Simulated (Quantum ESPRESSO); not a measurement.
# MgB2 (P6/mmm): zone-centre phonons

Aim: the zone-centre modes of MgB2 (P6/mmm).

Program: Quantum ESPRESSO 7.5. Level of theory: DFT LDA, scalar-relativistic, plane waves, PseudoDojo norm-conserving pseudopotentials. Results are calculated unless marked as measured.

**What experiment says.**

For MgB2, AlB2-type hexagonal (polycrystalline, reacted from the elements at 850 C in Ta capsules), “MgB2 under pressure: phonon calculations, Raman spectroscopy, and optical reflectance” (2001, arxiv:cond-mat/0105402) gives, by x-ray powder diffraction: lattice constant a 308.63 ± 0.03 pm; lattice constant c 352.34 ± 0.03 pm.

“Multi-Gap Superconductivity in MgB2: Magneto-Raman Spectroscopy” (2007, arxiv:0710.2801) quotes from earlier work for MgB2, hexagonal AlB2-type (single crystals, earlier experiments, 300 K): Raman mode (E2g boron stretching mode at Gamma) about 635 cm⁻¹ [Rounded summary of several literature measurements; very broad, strongly anharmonic line …].

Report form: the programs' logs are mostly left out.

## (1) Set-up

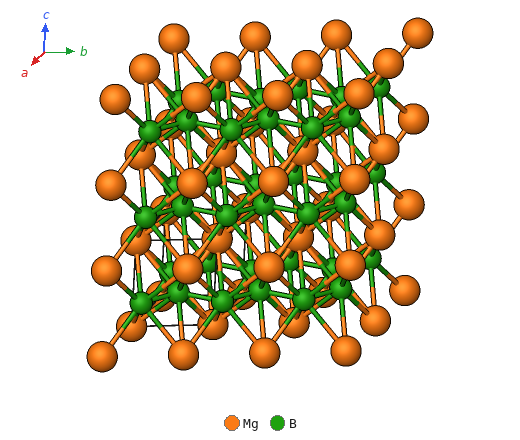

The starting structure, seen from a free direction (magnesium orange, boron green). 2×3×3 cells are drawn. Some periodic images of atoms are drawn too.

## (2) A probe with smearing

A cheap run with smearing and empty bands tells whether the crystal has a gap, which decides between fixed occupations and smearing later on.

Input file probe.in:

```
 &control
    calculation='scf',
    prefix='x',
    outdir='./tmp',
    pseudo_dir='./pseudo',
    tprnfor=.true.,
    tstress=.true.,
    verbosity='high',
 /
 &system
    ibrav=4,
    celldm(1)=5.82980509,
    celldm(3)=1.14197731,
    nat=3,
    ntyp=2,
    ecutwfc=84.0,
    occupations='smearing',
    smearing='gaussian',
    degauss=0.01,
 /
 &electrons
    conv_thr=1.0d-07,
    mixing_beta=0.7,
    electron_maxstep=100,
 /
ATOMIC_SPECIES
 Mg     24.3050  Mg.upf
 B      10.8100  B.upf
ATOMIC_POSITIONS crystal
 Mg     0.000000000   0.000000000   0.000000000
 B      0.333333333   0.666666667   0.500000000
 B      0.666666667   0.333333333   0.500000000
K_POINTS automatic
 6 6 6 0 0 0
```

Started as:

```
OMP_NUM_THREADS=1 mpirun -n 4 pw.x -nk 4 -in probe.in > probe.out
```

It took 2.5 s on 4 MPI ranks of AMD EPYC 9R45, shared host.

Read from the output:

- volume per atom: 9.679 Å³
- pressure: -7.284 GPa
- gap on the k-mesh: 0 eV

No gap opens on this mesh, so smearing is kept; the start stands at -7.3 GPa.

## (3) Relaxing the cell and atoms

The relaxation runs at a cutoff a fifth above that of the response, since stress converges more slowly with the basis than frequencies do. Forces and stress are brought to rest with tight thresholds.

Input file relax.in:

```
 &control
    calculation='vc-relax',
    prefix='x',
    outdir='./tmp',
    pseudo_dir='./pseudo',
    tprnfor=.true.,
    tstress=.true.,
    forc_conv_thr=2.0d-05,
    etot_conv_thr=1.0d-07,
    nstep=40,
 /
 &system
    ibrav=4,
    celldm(1)=5.82980509,
    celldm(3)=1.14197731,
    nat=3,
    ntyp=2,
    ecutwfc=101,
    occupations='smearing',
    smearing='mv',
    degauss=0.02,
 /
 &electrons
    conv_thr=1.0d-11,
    mixing_beta=0.7,
    electron_maxstep=100,
 /
 &ions
 /
 &cell
    press_conv_thr=0.2,
 /
ATOMIC_SPECIES
 Mg     24.3050  Mg.upf
 B      10.8100  B.upf
ATOMIC_POSITIONS crystal
 Mg     0.000000000   0.000000000   0.000000000
 B      0.333333333   0.666666667   0.500000000
 B      0.666666667   0.333333333   0.500000000
K_POINTS automatic
 15 15 10 0 0 0
```

Started as:

```
OMP_NUM_THREADS=1 mpirun -n 4 pw.x -nk 4 -in relax.in > relax.out
```

It took 50 s on 4 MPI ranks.

Relaxation path:

| step | energy less that of the first step (eV) | largest force (eV/Å) | pressure (GPa) | volume (Å³) |
| --- | --- | --- | --- | --- |
| 1 | 0.0000 | 0.0000 | -7.38 | 29.04 |
| 2 | -0.0315 | 0.0000 | -1.64 | 27.96 |
| 3 | -0.0332 | 0.0000 | 0.02 | 27.66 |
| 4 | -0.0334 | 0.0000 | 0.06 | 27.64 |
| 5 | -0.0334 | 0.0000 | 0.01 | 27.63 |
| 6 | -0.0334 | 0.0000 | 0.00 | 27.63 |
| 7 | -0.0334 | 0.0000 | 0.00 | 27.63 |

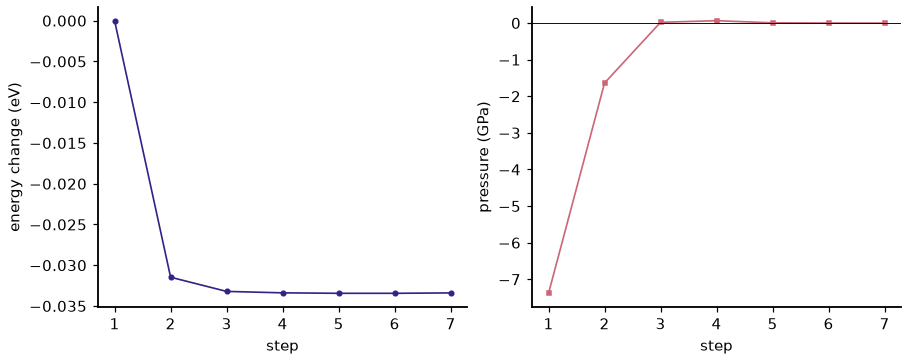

Energy and pressure along the relaxation.

| conventional cell, symmetrised | before | after | change |
| --- | --- | --- | --- |
| a (Å) | 3.085 | 3.035 | -1.6 % |
| b (Å) | 3.085 | 3.035 | -1.6 % |
| c (Å) | 3.523 | 3.463 | -1.7 % |
| volume (Å³/atom) | 9.68 | 9.21 | -4.8 % |

The relaxed structure:

```xyz
3
Lattice="3.0355 0.0000 0.0000 -1.5177 2.6288 0.0000 0.0000 0.0000 3.4628" Properties=species:S:1:pos:R:3 pbc="T T T"
Mg    0.0000    0.0000    0.0000
B     0.0000    1.7525    1.7314
B     1.5177    0.8763    1.7314
```

The last row of the table of steps is pw.x's closing run on a basis chosen anew for the final cell, so its energy can jump.

Numbers from this step:

```yaml
volume_per_atom: 9.211 Å³
pressure: -0.002 GPa
```

The volume changes by -4.8 % from the cell with which this run began.

## (4) Ground state

Perturbation theory inherits every error of the wavefunctions, so the threshold is set near the limit of the arithmetic. Smearing stays on, as the first look found no gap above 0.3 eV.

Input file scf.in:

```
 &control
    calculation='scf',
    prefix='x',
    outdir='./tmp',
    pseudo_dir='./pseudo',
    tprnfor=.true.,
    tstress=.true.,
 /
 &system
    ibrav=4,
    celldm(1)=5.7362607,
    celldm(3)=1.14077609,
    nat=3,
    ntyp=2,
    ecutwfc=84.0,
    occupations='smearing',
    smearing='mv',
    degauss=0.02,
 /
 &electrons
    conv_thr=1.0d-12,
    mixing_beta=0.7,
    electron_maxstep=100,
 /
ATOMIC_SPECIES
 Mg     24.3050  Mg.upf
 B      10.8100  B.upf
ATOMIC_POSITIONS crystal
 Mg     0.000000000   0.000000000   0.000000000
 B      0.333333333   0.666666667   0.500000000
 B      0.666666667   0.333333333   0.500000000
K_POINTS automatic
 15 15 10 0 0 0
```

Started as:

```
OMP_NUM_THREADS=1 mpirun -n 4 pw.x -nk 4 -in scf.in > scf.out
```

It took 8.4 s on 4 MPI ranks; 33 s of CPU time.

This step gave:

| Item | Value |
| --- | --- |
| pressure | -0.03233 GPa |

The cell stands at -0.032 GPa, close enough for phonons.

## (5) Zone-centre response

At q = 0 one unit cell holds all displacements; symmetry groups them into irreducible representations that are solved one by one. With smeared occupations no response to a homogeneous field can be asked.

Input file ph.in:

```
phonons
 &inputph
    prefix='x',
    outdir='./tmp',
    fildyn='g.dyn',
    tr2_ph=1.0d-18,
    alpha_mix(1)=0.4,
    nmix_ph=8,
 /
0.000000000000 0.000000000000 0.000000000000
```

Started as:

```
OMP_NUM_THREADS=1 mpirun -n 4 ph.x -nk 4 -in ph.in > ph.out
```

Elapsed: 2.2 min, on 4 MPI ranks.

Read from the output:

* largest acoustic frequency at the zone centre before the sum rule: 13.7 cm⁻¹
* highest optical zone-centre mode (no LO-TO term): 706.8 cm⁻¹
* lowest optical zone-centre mode: 346.1 cm⁻¹

The acoustic modes at Γ come out as far as 13.7 cm⁻¹ from zero, where they should vanish, a sizeable error of basis and grid.

## (6) Modes with the sum rule

A rigid shift of the crystal must cost nothing, but grids and finite bases break this; the acoustic sum rule is imposed before the matrix is diagonalised again.

Input file dynmat.in:

```
 &input
    fildyn='g.dyn',
    asr='crystal',
    fileig='dynmat.eig',
 /
```

Started as:

```
dynmat.x -in dynmat.in > dynmat.out
```

Run time: 0.6 s. Hardware: 1 thread.

Unit eigenvectors of the mass-weighted matrix after the sum rule; no LO-TO term. Modes at Γ, with each element's share of the kinetic energy:

| mode | frequency (cm⁻¹) | symmetry | Mg % | B % |
| --- | --- | --- | --- | --- |
| 1 | 0.0 | acoustic | 53 | 47 |
| 2 | 0.0 | acoustic | 53 | 47 |
| 3 | 0.0 | acoustic | 53 | 47 |
| 4 | 346.2 | E1u | 47 | 53 |
| 5 | 346.2 | E1u | 47 | 53 |
| 6 | 416.3 | A2u | 47 | 53 |
| 7 | 601.7 | E2g | 0 | 100 |
| 8 | 601.7 | E2g | 0 | 100 |
| 9 | 706.8 | B1g | 0 | 100 |

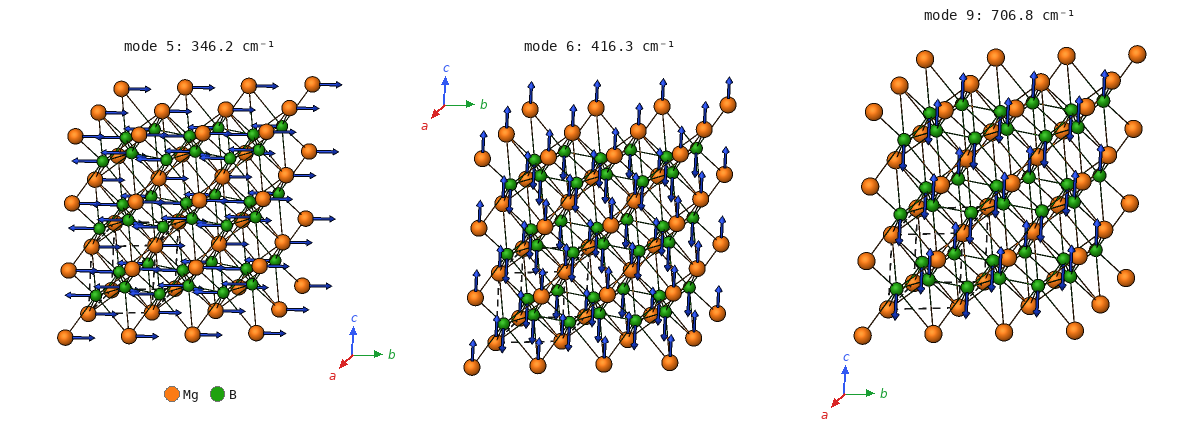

Displacement patterns of modes 5, 6 and 9 at Γ; arrows are exaggerated. 2×3×3 cells are drawn. Some periodic images of atoms are drawn too.

The rule moves no optical mode by more than 0.3 cm⁻¹.

## (7) Results

```json
{
  "space group after relaxation": "P6/mmm",
  "volume per atom": "9.21 Å³",
  "highest optical zone-centre mode (no LO-TO term)": "706.8 cm⁻¹",
  "lowest optical zone-centre mode": "346.1 cm⁻¹",
  "imaginary optical modes at the zone centre (no q mesh in this session)": "none"
}
```

**Reading.** At the LDA level the optical modes of MgB2 (P6/mmm) at the zone centre run from 346 to 707 cm⁻¹. Of the 6 optical modes, 3 are infrared active alone, 2 are Raman active alone and 1 is silent; inversion symmetry keeps the two sets apart. Left out of this account: PBE with PseudoDojo NC, since it is gradient-corrected and no frozen-mode check or second program bears its response out; PBEsol with PseudoDojo NC, since it is gradient-corrected and no frozen-mode check or second program bears its response out. What is said of the levels holds for those shown. These are harmonic frequencies at zero temperature: anharmonic shifts and linewidths and thermal expansion are left out. In a metal the frequencies hang on the k mesh and the smearing, most of all near Kohn anomalies.

Computed beside measured:

```
                                      quantity  measured  LDA PseudoDojo norm-conserving, Quantum ESPRESSO
                        lattice constant a (Å)     3.086                                    3.035 (-1.6 %)
                        lattice constant c (Å)     3.523                                    3.463 (-1.7 %)
Raman mode, E2g boron stretching mode … (cm⁻¹)       635                                      602 (-5.2 %)
```

Measured values from arxiv:cond-mat/0105402 (2001) and arxiv:0710.2801 (2007).

**Verdict.** The lattice constant a is off by -1.6 %: a clear miss. The lattice constant c is off by -1.7 %: fair agreement. The Raman mode is off by -5.2 %: fair agreement. The grades are ours: good and fair within 0.7 and 1.5 % for the lattice constant a, 0.8 and 2 % for the lattice constant c and 3 and 7 % for the Raman mode. For lattice constants and Raman mode the calculation has a static lattice, without zero-point motion or thermal expansion (measured at up to 300 K).

[Host names and launcher messages were left out of these logs when they were recorded.]

[Logs are printed without paths, hosts, clocks, repeated set-up lines and the standing remarks that a program may print on its own settings, such as how far it seeks lower states.]

[Hosts, paths, dates, database ids (printed as entryN), source tags and the programs' standing remarks are cut or masked in the printed files.]
